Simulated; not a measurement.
## The InAs/GaSb superlattice along [001]: levels across the interface

Wanted: how the levels line up in the InAs/GaSb superlattice along [001]. Spin–orbit coupling is left out of the bands throughout.

Method: DFT, LDA, plane-wave PAW, default files, scalar-relativistic.

## 1. Set-up

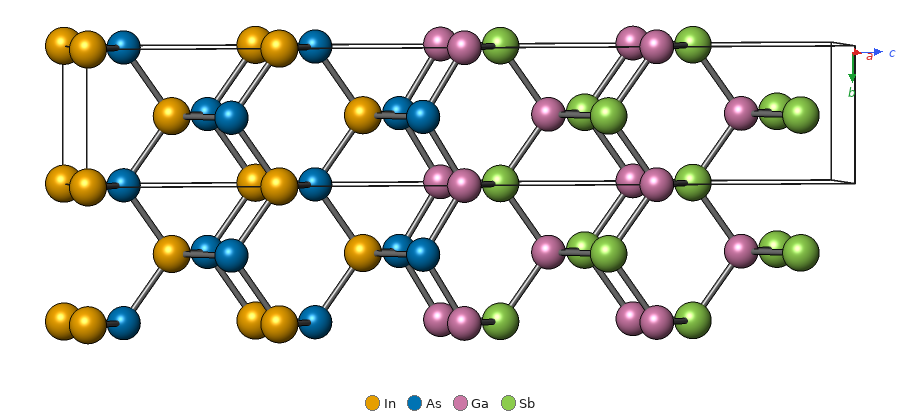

Start, viewed from the side, with the c axis across the page; indium orange, arsenic blue, gallium pink, antimony green. 1×2×1 cells are drawn. Some periodic images of atoms are drawn too.

The cell holds 16 atoms: 4 In, 4 As, 4 Ga and 4 Sb. Its edges and angles: a = 4.268 Å, b = 4.268 Å, c = 24.151 Å, α = 90.0°, β = 90.0°, γ = 90.0°. It derives from InAs and GaSb. How the cell was made: superlattice; lower half InAs; upper half GaSb; 8 atomic planes a side; in-plane lattice 6.036 Å as the cubic edge. The structure's axis is c.

## 2. Layer-resolved bands, DOS and potential

The main run: states along the in-plane path, weighed by the side they lie on, with the projected DOS and the planar potential.

input.yaml reads:

```yaml
crystal:
  lattice:
    - [4.2680965312, 0.0, 0.0]
    - [0.0, 4.2680965312, 0.0]
    - [0.0, 0.0, 24.1513963532]
  atoms:
    - { symbol: In, position: [0.0, 0.0, 0.0017956336] }
    - { symbol: As, position: [0.5, 0.0, 0.0638323353] }
    - { symbol: In, position: [0.5, 0.5, 0.1264496069] }
    - { symbol: As, position: [0.0, 0.5, 0.1885203549] }
    - { symbol: In, position: [0.0, 0.0, 0.2509156054] }
    - { symbol: As, position: [0.5, 0.0, 0.31306141] }
    - { symbol: In, position: [0.5, 0.5, 0.3752675596] }
    - { symbol: As, position: [0.0, 0.5, 0.438016417] }
    - { symbol: Ga, position: [0.0, 0.0, 0.491698886] }
    - { symbol: Sb, position: [0.5, 0.0, 0.5542615422] }
    - { symbol: Ga, position: [0.5, 0.5, 0.6167213926] }
    - { symbol: Sb, position: [0.0, 0.5, 0.6793589826] }
    - { symbol: Ga, position: [0.0, 0.0, 0.7420728677] }
    - { symbol: Sb, position: [0.5, 0.0, 0.804631038] }
    - { symbol: Ga, position: [0.5, 0.5, 0.8675799666] }
    - { symbol: Sb, position: [0.0, 0.5, 0.9295611952] }
kpoints:
  mp_grid: { grid: [6, 6, 1] }
scf:
  occupations: { method: fermi_dirac, width: 0.02 }
  n_extra_bands: 22
hamiltonian:
  xc: lda
  pseudopotentials: { kind: paw }
output:
  forces: true
  stress: true
  write_potential: true
  volumetric_format: []
  dos:
    projected: true
    de: 0.05
    e_range: [-30, 12]
    nscf_kmesh: { grid: [10, 10, 2] }
    method: { smearing: { sigma: 0.1, scheme: gaussian } }
  eigenstates:
    kpoints:
      - [0.5, 0.5, 0.0]
      - [0.46428571, 0.46428571, 0.0]
      - [0.42857143, 0.42857143, 0.0]
      - [0.39285714, 0.39285714, 0.0]
      - [0.35714286, 0.35714286, 0.0]
      - [0.32142857, 0.32142857, 0.0]
      # [... 26 more points ...]
      - [0.5, 0.4, 0.0]
      - [0.5, 0.45, 0.0]
    e_range: [-8.0, 6.0]
    unfold:
      supercell_matrix: [[1, 0, 0], [0, 1, 0], [0, 0, 1]]
      layers: { axis: 3, edges: [0.12486, 0.30648, 0.62311, 0.80648] }
```

The run is started by

```sh
$ dft run input.yaml --threads 2 --pin off --max-ram 8192MiB --backend cpu --events-out ev --progress --plain --runs-dir out
```

Numbers of over 12 decimals in the logs are rounded to 6 here.

Log:

```text
scf.n_extra_bands = 22 over 112 filled bands (N_el = 224.0): the run solves 134 bands
Engine: dft, x86_64-unknown-linux-gnu
Pseudopotentials: kind: paw
Pseudopotential: In, paw, valence charge 13, recommended cutoff 420 eV (normal), In.paw
Pseudopotential: As, paw, valence charge 15, recommended cutoff 420 eV (normal), As.paw
Pseudopotential: Ga, paw, valence charge 13, recommended cutoff 420 eV (normal), Ga.paw
Pseudopotential: Sb, paw, valence charge 15, recommended cutoff 420 eV (normal), Sb.paw
Functional definition: SPW92
  exchange = slater_x
  correlation = pw_c
Crystal: 16 atoms, lattice volume = 439.957 Å³
Basis set: ecut = 420 eV, 8553 PW (Γ)
Bands: 134, of which v1, the nominal top of the filled ones, is band 112 counted from 1 (111 counted from 0)
Symmetry: 4 space group operations
Space group: Pmm2 (ITA 25), of the structure as read, at distance tolerance 7.6e-5 Å
k-points: 16 of 36
Non-local potential: In, projectors of the file, l = 0: 2, l = 1: 2, l = 2: 2, l = 3: 2
Non-local potential: As, projectors of the file, l = 0: 2, l = 1: 2, l = 2: 3, l = 3: 1
Non-local potential: Ga, projectors of the file, l = 0: 2, l = 1: 2, l = 2: 3, l = 3: 1
Non-local potential: Sb, projectors of the file, l = 0: 2, l = 1: 2, l = 2: 2, l = 3: 2
PAW form: soft (Blöchl's): semilocal exchange-correlation on the pseudo side does not see the compensation charge
PAW frozen core: In, regenerated for the run's functional, and the local potential with it (the file was generated under x = pbe(κ = 0.804, μ = 0.219515), c = pbe(β = 0.066725))
PAW frozen core: As, regenerated for the run's functional, and the local potential with it (the file was generated under x = pbe(κ = 0.804, μ = 0.219515), c = pbe(β = 0.066725))
PAW frozen core: Ga, regenerated for the run's functional, and the local potential with it (the file was generated under x = pbe(κ = 0.804, μ = 0.219515), c = pbe(β = 0.066725))
PAW frozen core: Sb, regenerated for the run's functional, and the local potential with it (the file was generated under x = pbe(κ = 0.804, μ = 0.219515), c = pbe(β = 0.066725))
PAW one-centre angular grid: In, 590 points (default); XC on 64 Gauss nodes
PAW one-centre angular grid: As, 590 points (default); XC on 64 Gauss nodes
PAW one-centre angular grid: Ga, 590 points (default); XC on 64 Gauss nodes
PAW one-centre angular grid: Sb, 590 points (default); XC on 64 Gauss nodes
Initial density: superposition of atomic densities (neutral atoms: chi_scale 0, normalization atom), corrected by the library's trained network
Initial wavefunctions: pseudopotential atomic-orbital guess
Functional: x = slater, c = lda
SCF iter   1: F=—  HF=-81097.074969 eV  |F-HF|=—  |Δ(HF+E_count)|=         —  Δρ=6.61e-3  dr2=1.34e-1  ethr=1.77e-3  ⟨swp⟩=6.1  Hψ=8741  notcnv=0  defer=9
preconditioner: auto → LDOS  [insulator: Δε(μ)=0.093 eV  Ē_g=13.746 eV  σ=0.020 eV  W_gap=0.80  n_scr=114 (ndim 8)  ℏωp=21.2 eV  f_vac=0.090  D(μ)=0.73/eV (n_scr^D=4)  ε∞_Penn≈3.4  β→1.0]
SCF iter   2: F=—  HF=-81097.061910 eV  |F-HF|=—  |Δ(HF+E_count)|=   1.31e-2  Δρ=3.54e-3  dr2=7.16e-2  ethr=5.99e-5  ⟨swp⟩=3.0  Hψ=4505  notcnv=0  defer=235
SCF iter   3: F=—  HF=-81097.032697 eV  |F-HF|=—  |Δ(HF+E_count)|=   2.92e-2  Δρ=6.07e-4  dr2=3.67e-3  ethr=3.20e-5  ⟨swp⟩=3.2  Hψ=3930  notcnv=0  defer=235
SCF iter   4: F=—  HF=-81097.031851 eV  |F-HF|=—  |Δ(HF+E_count)|=   8.46e-4  Δρ=2.59e-4  dr2=1.73e-3  ethr=1.64e-6  ⟨swp⟩=2.0  Hψ=3852  notcnv=0  defer=235
SCF iter   5: F=—  HF=-81097.031521 eV  |F-HF|=—  |Δ(HF+E_count)|=   3.31e-4  Δρ=5.47e-5  dr2=3.25e-5  ethr=7.75e-7  ⟨swp⟩=2.0  Hψ=2248  notcnv=0  defer=235
SCF iter   6: F=—  HF=-81097.031557 eV  |F-HF|=—  |Δ(HF+E_count)|=   3.66e-5  Δρ=1.39e-5  dr2=1.75e-6  ethr=1.45e-8  ⟨swp⟩=2.0  Hψ=3891  notcnv=0  defer=235
SCF iter   7: F=—  HF=-81097.031557 eV  |F-HF|=—  |Δ(HF+E_count)|=   2.02e-7  Δρ=6.22e-6  dr2=4.22e-7  ethr=7.83e-10  ⟨swp⟩=2.0  Hψ=3716  notcnv=0  defer=235
SCF iter   8: F=-81097.031557 eV  HF=-81097.031557 eV  |F-HF|=3.57e-8  |Δ(HF+E_count)|=   4.16e-8  Δρ=2.35e-6  dr2=4.89e-8  ethr=4.46e-11  ⟨swp⟩=13.0  Hψ=16332  notcnv=0
SCF 1 converged in 8 iterations: F = -81097.031557 eV  dr2 = 4.89e-8
  greatest PAW one-centre occupation: 0.999 electrons in one spin orbital (limit 2), on the As atom at site 7 (counted from 0), in its partial waves of l = 2
NSCF: frozen V_eff on 72 k-points
NSCF: frozen V_eff on 34 k-points
SCF converged after 8 iterations
Free energy (F): -81097.031557 eV
Harris-Foulkes:  -81097.031557 eV  (|F-HF|=3.57e-8)
Internal energy: -81097.030446 eV  (E = F + TS)
E sigma→0 (E₀):  -81097.031001 eV
Entropy (-TS):   -0.001111 eV (-0.069 meV/atom)
Fermi energy:    7.904959 eV
--- Per-component energies (eV) ---
  E_band       = -2314.821671
  E_kinetic    = 2696.696719
  E_local      = -28804.955967  (includes V_loc(G=0)·N_el)
  E_nonlocal   = 1993.236181
  E_hartree    = 13550.030496
  E_xc         = -1998.556841
  E_vxc        = -1349.022279  (∫ρ·V_xc dr)
  E_paw        = -48438.727643  (= ΣΔE_a)
  E_vpaw       = -3950.848200  (= ΣTr[D̂ρ^β])
  E_aug_tail   = -0.000348  (compensation charges beyond the density's cutoff)
  E_ewald      = -20113.341322
  E_core_change = 18.588280  (= ΣΔE_core)
  E_smearing   = -0.001111  (= −TS)
  E_closure    = -0.000000  (closes the sum)
  Σ components = -81097.031557   (vs F -81097.031557, Δ=0.00e0)
--- Forces (eV/Å), atoms counted from 1 ---
  atom   1  In     0.00000000     0.00000000    -0.00329425
  atom   2  As     0.00000000     0.00000000     0.00189864
  atom   3  In     0.00000000     0.00000000    -0.00141170
  atom   4  As     0.00000000     0.00000000     0.00128798
  atom   5  In     0.00000000     0.00000000    -0.00395035
  atom   6  As     0.00000000     0.00000000    -0.00059901
  atom   7  In     0.00000000     0.00000000    -0.00015775
  atom   8  As     0.00000000     0.00000000     0.00207069
  atom   9  Ga     0.00000000     0.00000000    -0.00552044
  atom  10  Sb     0.00000000     0.00000000     0.00257601
  atom  11  Ga     0.00000000     0.00000000    -0.00166955
  atom  12  Sb     0.00000000     0.00000000     0.00399180
  atom  13  Ga     0.00000000     0.00000000    -0.00048181
  atom  14  Sb     0.00000000     0.00000000     0.00043172
  atom  15  Ga     0.00000000     0.00000000     0.00090645
  atom  16  Sb     0.00000000     0.00000000     0.00391504
  max |Σ_I F_I| component: 6.54e-6 eV/Å
--- Stress (GPa, compression-positive) ---
        0.269471       0.000000       0.000000
        0.000000      -0.041249       0.000000
        0.000000       0.000000       0.009920
  P = ⅓ Tr σ = 0.0794 GPa (0.794 kbar)
--- Band table (eV; the first three rows and the last of 16) ---
  k-point 0: bands = [... 108 lower, 7.1826, 7.5398, 7.7385, 7.8279, 7.9398, 8.7592, 8.8017, 8.9497, ... 18 higher]
  k-point 1: bands = [... 108 lower, 7.1535, 7.2447, 7.3401, 7.7098, 8.8105, 8.9586, 9.1227, 9.2153, ... 18 higher]
  k-point 2: bands = [... 108 lower, 6.6912, 6.9468, 7.0429, 7.3056, 8.7031, 8.7425, 9.0369, 9.0622, ... 18 higher]
  k-point 15: bands = [... 108 lower, 5.2360, 5.2390, 5.2401, 5.2506, 9.0019, 9.0200, 9.0256, 9.0618, ... 18 higher]
```

It took 5.9 min on 2 threads of Intel Xeon at 2.80GHz (Skylake/Cascade Lake), shared host; peak memory 2.5 GiB.

In the SCF lines HF is the Harris–Foulkes energy and dr2 the Hartree energy of the density residual, in eV; the loop may stop once dr2 is under the threshold and the program's other checks hold. Hψ counts applications of the Hamiltonian.

This step gave:

```yaml
free_energy: -81097.0316 eV
energy_at_zero_smearing: -81097.0310 eV
smearing_term_ts: 0.001111 eV
fermi_energy: 7.905 eV
symmetry_operations: 4
pressure: 0.07938 GPa
zero_of_energy: valence-band maximum
share_of_occupied_states_in_no_projected_shell: 0.0016 of the occupied states in the window
```

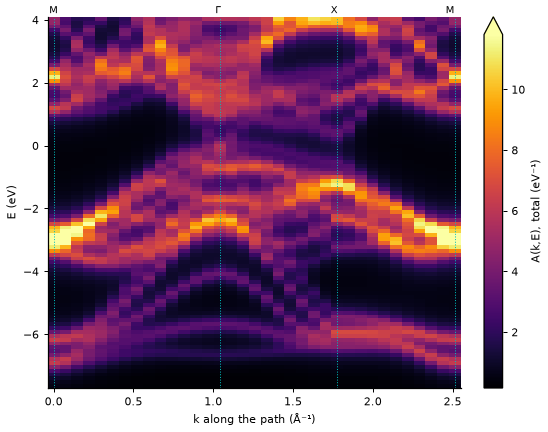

A(k,E), total over k along the path and E. Zero: top of the filled bands on the mesh.

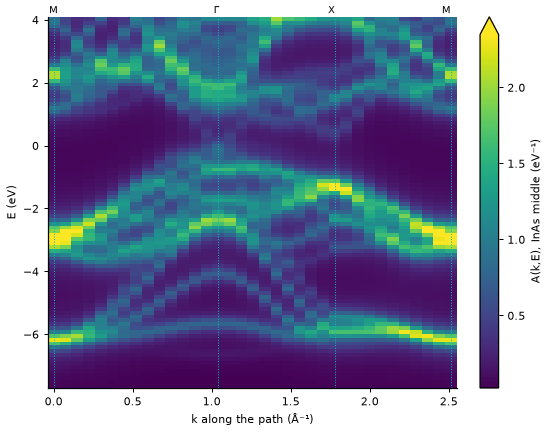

A(k,E), InAs middle over k along the path and E. Zero: top of the filled bands on the mesh.

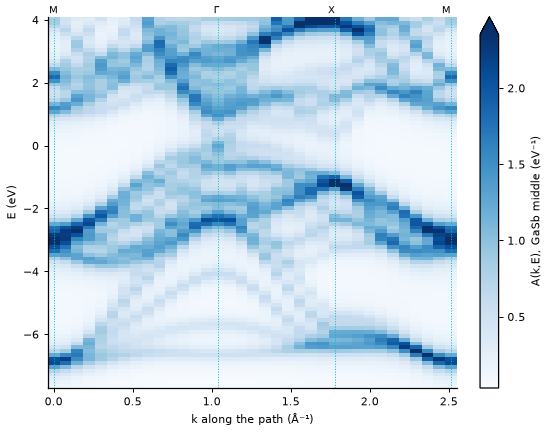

A(k,E), GaSb middle over k along the path and E. Zero: top of the filled bands on the mesh.

Peaks of A(k,E) at the labelled points: for each region the eleven nearest the zero at most, each over 6 % of that point's highest, less those above the energy where the solved bands run out; weight and spread sum the levels within three half widths or 0.3 eV, so near peaks share levels. Peaks of the spectral function, the first 40 of 74 rows:

```
point    weight on  E (eV)  A (1/eV)  weight near the peak  rms spread of levels (eV)
    M        total   -6.87     6.395                     4                      0.061
    M        total   -6.15     6.423                     4                      0.061
    M        total   -2.99     15.84                    16                      0.247
    M        total    1.17     6.871                     4                      0.022
    M        total    2.19     11.27                     8                      0.092
    M        total    3.91     4.834                     4                      0.149
    M  InAs middle   -6.17     2.261                 1.453                      0.039
    M  InAs middle   -2.99     3.117                 2.898                      0.224
    M  InAs middle    1.17     0.938                 0.525                       0.02
    M  InAs middle    2.25     2.104                 1.634                      0.106
    M  InAs middle    3.91     0.909                 0.733                      0.148
    M  GaSb middle   -6.85     2.259                 1.447                      0.035
    M  GaSb middle   -2.99     2.732                 2.943                      0.265
    M  GaSb middle    1.19      1.58                 0.945                      0.022
    M  GaSb middle    2.17     1.839                 1.278                       0.09
    Γ        total   -4.07     3.543                     2                      0.011
    Γ        total   -2.37     9.679                     8                      0.195
    Γ        total   -1.71     7.859                     6                      0.235
    Γ        total   -0.73     7.356                     5                      0.172
    Γ        total   -0.07     5.793                     4                      0.147
    Γ        total    1.05     6.107                     6                      0.231
    Γ        total    1.49     6.602                    10                      0.391
    Γ        total    1.91     6.717                     7                      0.306
    Γ        total    2.75     5.952                     6                      0.268
    Γ        total    3.13     5.544                     6                      0.267
    Γ  InAs middle   -5.67     0.772                 0.474                       0.03
    Γ  InAs middle   -4.07     0.706                 0.402                      0.011
    Γ  InAs middle   -2.39       1.9                 1.505                      0.171
    Γ  InAs middle   -1.71     1.368                 1.068                      0.239
    Γ  InAs middle   -0.77     1.599                 1.055                      0.164
    Γ  InAs middle   -0.15     0.854                 0.638                      0.244
    Γ  InAs middle    1.53     1.457                  1.83                       0.29
    Γ  InAs middle    1.89      1.69                 1.738                      0.289
    Γ  InAs middle    2.41     0.819                  1.33                      0.346
    Γ  InAs middle    3.33     0.808                  0.66                      0.238
    Γ  GaSb middle   -5.69     0.444                 0.261                      0.042
    Γ  GaSb middle   -4.07     0.586                 0.329                      0.011
    Γ  GaSb middle   -2.35     2.023                 1.462                      0.148
    Γ  GaSb middle   -1.71     1.382                  1.03                      0.236
    Γ  GaSb middle   -0.71     1.217                  0.96                      0.246
```

The DOS has structure finer than the step of the table below, so its rows give means over 2.5 eV, whole bins alone (the curve runs from -29.9 to 3.81 eV). Peaks (eV: height): total -28.59: 172, -15.09: 183, -14.59: 129; As 4p -5.89: 4.07, -1.79: 4.74, 2.21: 2.09, 3.51: 1.41; Sb 5p -3.49: 3.00, -2.49: 3.96, -1.59: 3.81, -1.19: 3.52; Ga 4p -3.49: 2.23, -2.49: 2.59, 2.71: 2.04, 3.61: 4.42; In 5p -3.39: 1.94, -2.49: 2.21, 2.01: 2.26, 3.61: 3.52.

The DOS by E, zero at the top of the filled bands on the mesh; means over each step; 7 of 12 lines; values in states/eV/cell:

```
E (eV)  total   As 4p    Sb 5p    Ga 4p    In 5p   As 4s   Sb 5s
 -27.5   14.4  3.6e-5   2.6e-4   0.0126  0.00156  6.3e-6  3.2e-5
 -25.0      0       0        0        0        0       0       0
 -22.5      0       0        0        0        0       0       0
 -20.0      0       0        0        0        0       0       0
 -17.5      0       0        0        0        0       0       0
 -15.0   32.0  0.0777   0.0399  0.00900   0.0252   0.155  0.0445
 -12.5  0.867  0.0151  0.00824   0.0335   0.0885   0.409  0.0824
 -10.0   5.53  0.0467    0.108    0.653    0.533    1.60    1.73
  -7.5   1.50   0.124    0.462   0.0844   0.0204  0.0138  0.0612
  -5.0   4.47    1.23    0.670    0.232    0.188   0.176   0.231
  -2.5   11.2    3.70     3.11     1.98     1.66  0.0902   0.116
   0.0   2.83   0.752    0.940    0.409    0.306  0.0757  0.0555
   2.5   9.73    1.24     1.45     1.85     1.72   0.412   0.496
```

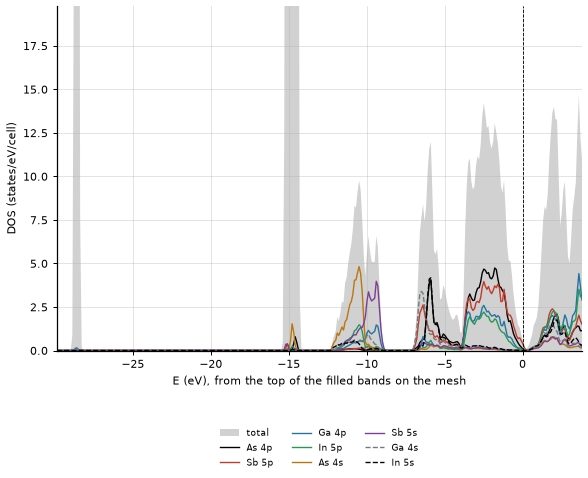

DOS against E. The peaks of deep states run off the scale.

Simulated valence spectra by photon energy, shown to 13 eV, since a deeper line would dwarf them at some energies; the 100 % can be that line's tail at the edge; this run's widths, added to any smearing of the DOS itself: Gaussian 0.2 eV, Lorentzian 0.05 eV plus 0.05 an eV of depth. The intensity by binding energy, zero at the top of the filled bands on the mesh; values in % of the maximum within 13 eV:

```
binding energy (eV)  21.2 eV  60 eV  900 eV  1486.7 eV  5414.7 eV
                 -1    0.837   2.11    2.28       2.50       1.69
                  0     7.33   2.96    5.48       7.03       7.34
                  1     58.3   8.11    29.3       40.5       46.1
                  2     95.7   11.4    47.6       66.1       75.8
                  3     74.9   9.99    40.1       55.8       66.0
                  4     16.6   5.94    14.7       19.7       24.4
                  5     18.1   7.49    19.6       26.9       36.4
                  6     41.8   11.3    39.3       55.6       80.1
                  7     7.30   7.95    13.7       17.4       20.4
                  8     1.58   8.87    10.7       11.9       10.0
                  9     3.10   13.6    21.9       27.0       34.0
                 10     6.39   24.7    44.8       58.1       79.3
                 11     4.76   36.1    55.9       69.8       83.6
                 12        -   45.5    51.9       55.4       39.7
```

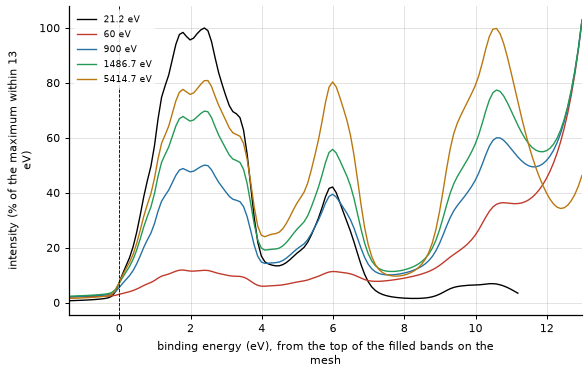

Intensity, plotted against binding energy.

Maxima picked by a test of local sharpness, so broad peaks and shoulders can be missing; peaks within 0.45 eV of a curve's cut are left out. Valence peaks, by row:

```
photon energy (eV)  binding energy (eV)  height (% of the maximum within 13 eV)  main shell  its share (%)
              21.2                10.46                                   6.871       In 5p          40.66
              21.2                5.962                                   42.28       As 4p          66.82
              21.2                2.412                                     100       As 4p          52.67
              21.2                1.762                                   98.52       As 4p          53.95
                60                28.61                                    1310       Sb 4d          99.88
                60                14.61                                    1480       In 4d          87.71
                60                6.012                                   11.29       In 4d          34.31
                60                1.762                                   11.85       In 4d          33.27
               900                28.61                                   817.2       Sb 4d          99.77
               900                14.71                                    1447       In 4d          66.72
               900                10.61                                   60.08       In 4d          33.83
               900                5.962                                   39.44       As 4p          27.97
               900                2.412                                   50.11       As 4p          41.03
               900                1.762                                   48.82       As 4p           42.5
              1487                28.61                                   929.2       Sb 4d          99.81
              1487                14.66                                    1434       In 4d          77.76
              1487                10.61                                   77.41       As 4s          37.46
              1487                5.962                                   55.82       As 4p          26.41
              1487                2.412                                   69.81       As 4p          39.37
              1487                1.762                                   67.79       As 4p          40.91
              5415                28.61                                   475.5       Sb 4d          99.83
              5415                14.61                                   609.3       In 4d          89.32
              5415                10.56                                     100       As 4s           51.9
              5415                5.962                                   80.33       In 5s          35.09
              5415                2.462                                   81.06       Sb 5p          39.58
              5415                1.762                                   77.63       Sb 5p           41.7
```

(Continued in part 2 of 2.)

[Logs are printed without paths, hosts, clocks, repeated set-up lines and the standing remarks that a program may print on its own settings, such as how far it seeks lower states.]

[Hosts, paths, dates, database ids (printed as entryN), source tags and the programs' standing remarks are cut or masked in the printed files.]

[Maps of the electrostatic potential energy from the program leave out the sawtooth potential of an applied field or a dipole correction, so their vacuum need not be flat; work functions include it.]
